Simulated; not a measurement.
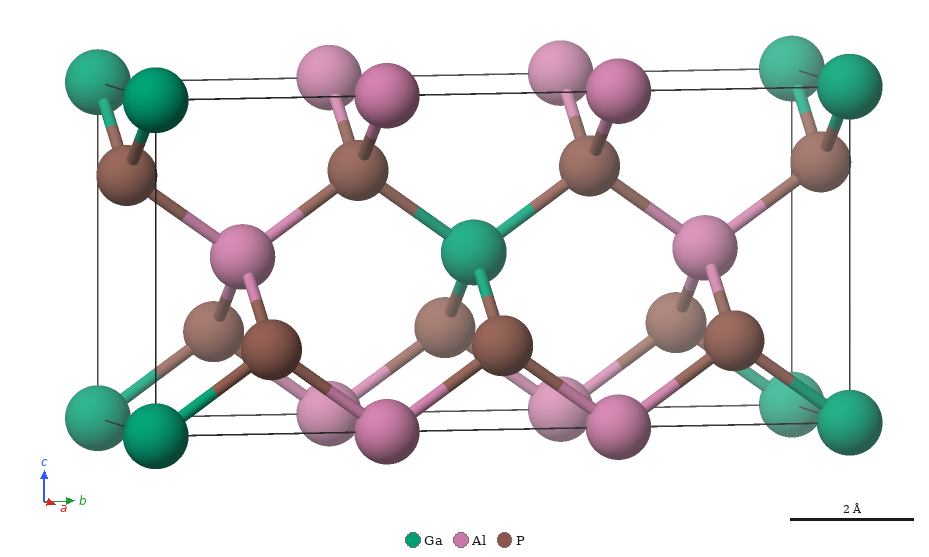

Ball-and-stick drawing of the structure, looking from a general direction. One conventional unit cell is framed, with atoms on its boundary repeated.

Al$_{2}$GaP$_{3}$, space group Imm2 (No. 44), a = 3.90 Å, b = 11.68 Å, c = 5.51 Å, α = 90.00°, β = 90.00°, γ = 90.00°.

Theory: DFT PBE, scalar-relativistic, plane waves, PAW. Numerical settings: wavefunction cutoff 420 eV, k-points about 0.21 Å⁻¹ apart, Gaussian smearing of 0.02 eV, no spin polarisation.

Metal or not?

A semiconductor at this level, with a gap of 1.65 eV.

State the hydrostatic pressure.

The computed pressure is 0.0 GPa, close to zero.

Starting structure: a structure listed in the Materials Project, with elements exchanged, so it need not be a known form of the compound. Earlier steps of the study may have refined or changed the cell and positions. It was run through an electronic-structure code as a DFT input.

The run behind this (6 atoms in its input, 3 SCF iterations) took 41 s of wall time on one thread of Intel Xeon 6975P-C (Granite Rapids), with a peak memory of 0.55 GiB. The host was shared with other jobs. The program was a development build.
